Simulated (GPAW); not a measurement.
# Energy-loss spectra of Pb at finite momentum

What would EELS show for Pb at finite q?

Calculated with GPAW 26.7.0; DFT, PBE, plane-wave PAW (GPAW data sets), scalar-relativistic, RPA, finite momentum transfer.

## 1. Set-up

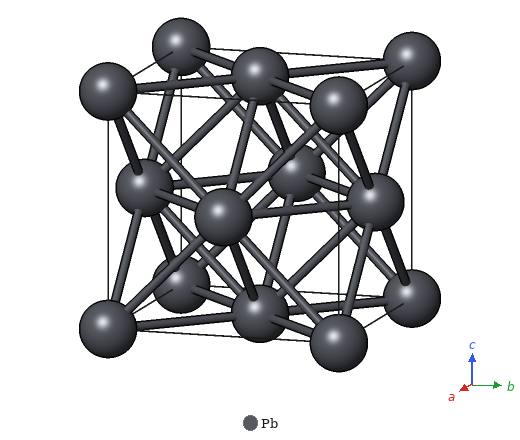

The starting structure, seen slightly off an axis (lead dark grey). This picture shows the conventional cell, with its axes. Some periodic images of atoms are drawn too.

## 2. Ground state

The self-consistent density comes first; it also tells whether there is a gap, which decides the occupations and the need for a Drude term.

This step: DFT, PBE, plane-wave PAW (GPAW data sets), scalar-relativistic, ground state (GPAW 26.7.0).

gs.py

```python
from ase import Atoms
from ase.dft.bandgap import bandgap
from gpaw import GPAW, PW, FermiDirac

atoms = Atoms(['Pb'],
              cell=[[0.000000000000, 2.475020000000, 2.475020000000],
                    [2.475020000000, 0.000000000000, 2.475020000000],
                    [2.475020000000, 2.475020000000, 0.000000000000]],
              scaled_positions=[[0.000000000000, 0.000000000000, 0.000000000000]],
              pbc=[True, True, True])
atoms.calc = GPAW(mode=PW(500), xc='PBE', kpts={'size': (8, 8, 8), 'gamma': True},
                  occupations=FermiDirac(0.05), maxiter=150, txt='gs.txt')
print('energy (eV)', atoms.get_potential_energy())
print('Fermi level (eV)', atoms.calc.get_fermi_level())
print('valence electrons', atoms.calc.get_number_of_electrons())
print('gap (eV)', bandgap(atoms.calc, output=None)[0])
print('direct gap (eV)', bandgap(atoms.calc, direct=True, output=None)[0])
atoms.calc.write('gs.gpw')
```

Run with:

```console
OMP_NUM_THREADS=1 python gs.py
```

Numbers of over 12 decimals in the logs are rounded to 6 here.

Log:

```text
__  _  _
 | _ |_)|_||  |
 |__||  | ||/\| - 26.7.0

Versions:
  Python: 3.12.14
  ASE:    3.29.0
  Numpy:  2.5.5
  Scipy:  1.18.1
  Libxc:  7.0.0

Input parameters:
  mode=PW(ecut=500.0),
  kpts=MonkhorstPack(size=(8, 8, 8), gamma=True),
  maxiter=150,
  occupations=Occupations(name='fermi-dirac', width=0.05, fixmagmom=False),
  xc=XC(name='PBE')

Diagonalizing LCAO Hamiltonian
Converting LCAO to pw mode

       Pb

[...]
| band index |      eig [eV] | occ [0-2] |
|          0 |        -9.438 |     2.000 |
|          1 |        -9.438 |     2.000 |
|          2 |        -9.438 |     2.000 |
[...]
|          7 |        15.010 |     0.000 |
|          8 |        15.010 |     0.000 |

No gap
No difference between direct/indirect transitions

--- standard output ---
energy (eV) -3.815495
Fermi level (eV) 7.588121
valence electrons 14.0
gap (eV) 0.0
direct gap (eV) 0.0
[key lines of the parts left out:]
Converged in 8 steps
Free energy:      -3.816921
dipole moment: (-20.918960, -20.918960, -20.918960)  # |e|*Ang
```

Wall time 7 s (1 thread of Arm Neoverse N1, shared host); peak memory 0.13 GiB.

Numbers from this step:

- energy: -3.815 eV
- Fermi energy: 7.588 eV
- electrons: 14

There are states at the Fermi level within the smearing, so the occupations stay smeared.

## 3. Bands for the response

At the fixed density, many empty bands are solved on the mesh of the response, since the spectrum sums over them.

This step: DFT, PBE, plane-wave PAW (GPAW data sets), scalar-relativistic, bands at fixed density (GPAW 26.7.0).

nscf.py

```python
from ase.dft.bandgap import bandgap
from gpaw import GPAW, FermiDirac

calc = GPAW('gs.gpw').fixed_density(kpts={'size': (15, 15, 15), 'gamma': True}, nbands=38, convergence={'bands': 32},
                                    occupations=FermiDirac(0.05), txt='nscf.txt')
print('gap (eV)', bandgap(calc, output=None)[0])
print('direct gap (eV)', bandgap(calc, direct=True, output=None)[0])
print('top band over the Fermi level (eV)', min(calc.get_eigenvalues(kpt=k)[31] for k in range(len(calc.get_ibz_k_points()))) - calc.get_fermi_level())
calc.write('full.gpw', mode='all')
```

Run with:

```console
OMP_NUM_THREADS=1 python nscf.py
```

Log:

```text
Diagonalizing LCAO Hamiltonian
Converting LCAO to pw mode
convergence criteria:
- Maximum integral of absolute [eigenst]ate change: 4e-08 eV^2 / valence electron
maximum number of iterations: 150

SCF iterations
|iter     |      energy | eigst |  dens |
|iter:   1||             | +3.69 |       |
|iter:   2||             | +2.19 |       |
|iter:   3||             | +0.69 |       |
[...]
|iter:  14||             | -6.82 |       |
|iter:  15||             | -7.35 |       |
|iter:  16||             | -7.75c|       |
SCF steps: 16
  __  _  _
 | _ |_)|_||  |
 |__||  | ||/\| - 26.7.0

Versions:
  Python: 3.12.14
  ASE:    3.29.0
  Numpy:  2.5.5
  Scipy:  1.18.1
  Libxc:  7.0.0

Input parameters:
  mode=PW(ecut=500.0),
  convergence={'bands': 32},
  gpts=array([20, 20, 20]),
  kpts=MonkhorstPack(size=(15, 15, 15), gamma=True),
  maxiter=150,
  nbands=38,
  occupations=Occupations(name='fermi-dirac', width=0.05, fixmagmom=False),
  parallel={},
  xc=XC(name='PBE')

--- standard output ---
gap (eV) 0.0
direct gap (eV) 0.0
top band over the Fermi level (eV) 39.075023
```

Run time: 2.2 min. Hardware: 1 thread; peak memory 0.2 GiB.

## 4. Loss at finite momentum

The inverse dielectric function at finite momentum is what electrons and inelastic X-rays measure.

This step: DFT, PBE, plane-wave PAW (GPAW data sets), scalar-relativistic, RPA, finite momentum transfer (GPAW 26.7.0).

eels.py

```python
import numpy as np
from gpaw.response.df import DielectricFunction

df = DielectricFunction('full.gpw', frequencies={'type': 'nonlinear', 'domega0': 0.03, 'omega2': 8},
                        ecut=50,
                        eta=0.15,
                        nbands=32,
                        txt='df.txt')
for i, q_c in enumerate([[0.0666666667, 0.0000000000, 0.0000000000], [0.1333333333, 0.0000000000, 0.0000000000], [0.2000000000, 0.0000000000, 0.0000000000], [0.2666666667, 0.0000000000, 0.0000000000], [0.3333333333, 0.0000000000, 0.0000000000], [0.4000000000, 0.0000000000, 0.0000000000]]):
    df.get_eels_spectrum(xc='RPA', q_c=np.array(q_c), filename=f'eels_{i}.csv')
```

Run with:

```console
OMP_NUM_THREADS=1 python eels.py
```

Log:

```text
Using integrator: PointIntegrator
NonLinearFrequencyDescriptor(from 0.000 to 64.253 eV, 496 points)
Nonperiodic BCs:  [False False False]
Using integrator: PointIntegrator
NonLinearFrequencyDescriptor(from 0.000 to 64.253 eV, 496 points)
Nonperiodic BCs:  [False False False]
Using integrator: PointIntegrator

Calculating chi0 body with:
    Ground state adapter containing:
    Number of spins: 1
    Number of kpoints: 3375
    Number of irreducible kpoints: 120
    Number of completely occupied states: 6
    Number of partially occupied states: 9

    Linear response parametrization:
    q_c: [0.0666666667, 0.0, 0.0]
    Number of frequency points: 496
    Planewave cutoff: 50.0
    Number of bands: 32
    Number of planewaves: 24
    Broadening (eta): 0.15

Integrating chi0 body.

Symmetries of q_c:
    Direct symmetries (Uq -> q): 6
    Indirect symmetries (TUq -> q): 0
In total 6 allowed symmetries.

680 groups of equivalent kpoints. 79.851852% reduction.

Integral kind: spectral function
```

Run time: 3.3 min. Hardware: 1 thread; peak memory 0.2 GiB.

Read-outs, printed or worked out from the files:

- centre of weight of the strongest loss peak in the window: 12.80 eV

The loss function −Im 1/ε(q,E) has structure finer than the step of the table below, so its rows give means over 5 eV, whole bins alone (the curve runs from 0 to 36 eV). Peaks (eV: height): q = 0.15 Å⁻¹ 13.3: 3.53, 20.2: 0.645; q = 0.29 Å⁻¹ 12.8: 3.76; q = 0.44 Å⁻¹ 13.4: 3.02; q = 0.59 Å⁻¹ 14.5: 2.28, 19.4: 0.717; q = 0.73 Å⁻¹ 15.7: 2.23.

The momentum lies along (-0.58, 0.58, 0.58); sum at mesh points, not converged in k. Loss function −Im 1/ε(q,E) against energy loss; means over each step:

| energy loss (eV) | q = 0.15 Å⁻¹ | q = 0.29 Å⁻¹ | q = 0.44 Å⁻¹ | q = 0.59 Å⁻¹ | q = 0.73 Å⁻¹ | q = 0.88 Å⁻¹ |
| --- | --- | --- | --- | --- | --- | --- |
| 5 | 0.0733 | 0.0899 | 0.108 | 0.137 | 0.151 | 0.153 |
| 10 | 1.09 | 0.876 | 0.652 | 0.471 | 0.361 | 0.293 |
| 15 | 1.26 | 1.38 | 1.45 | 1.42 | 1.27 | 1.00 |
| 20 | 0.550 | 0.567 | 0.592 | 0.633 | 0.701 | 0.834 |
| 25 | 0.355 | 0.358 | 0.363 | 0.372 | 0.385 | 0.409 |
| 30 | 0.235 | 0.234 | 0.232 | 0.232 | 0.234 | 0.237 |

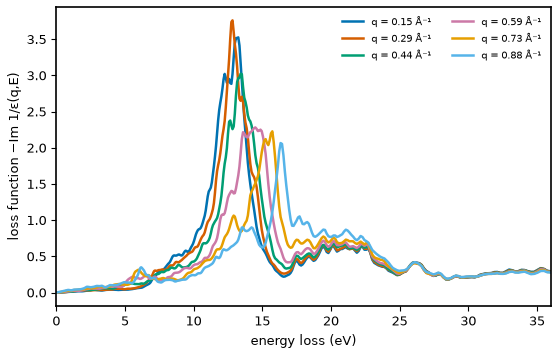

Loss function −Im 1/ε(q,E) against energy loss.

## 5. Outcome

- centre of weight of the strongest loss peak in the window (loss at finite momentum, q = 0.15 per Å): 12.8 eV

What this shows: At q = 0.15 Å⁻¹ the loss function has distinct maxima near 13.2 eV, 20.1 eV and 26.1 eV. Loss at finite momentum: the centre of weight of the main loss peak, taken over the points above half height, moves from 12.8 eV at q = 0.15 Å⁻¹ to 16.4 eV at 0.88 Å⁻¹. Heights and fine structure depend on the k-mesh and the broadening typed. Spin-orbit coupling is left out although heavy atoms are present. The window ends at 36 eV, and stronger loss can lie above it. 

[Machine, clock and banner lines and Python warnings are left out of the logs.]

[Logs are printed without paths, hosts, clocks, repeated set-up lines and the standing remarks that a program may print on its own settings, such as how far it seeks lower states.]

[Hosts, paths, dates, database ids (printed as entryN), source tags and the programs' standing remarks are cut or masked in the printed files.]
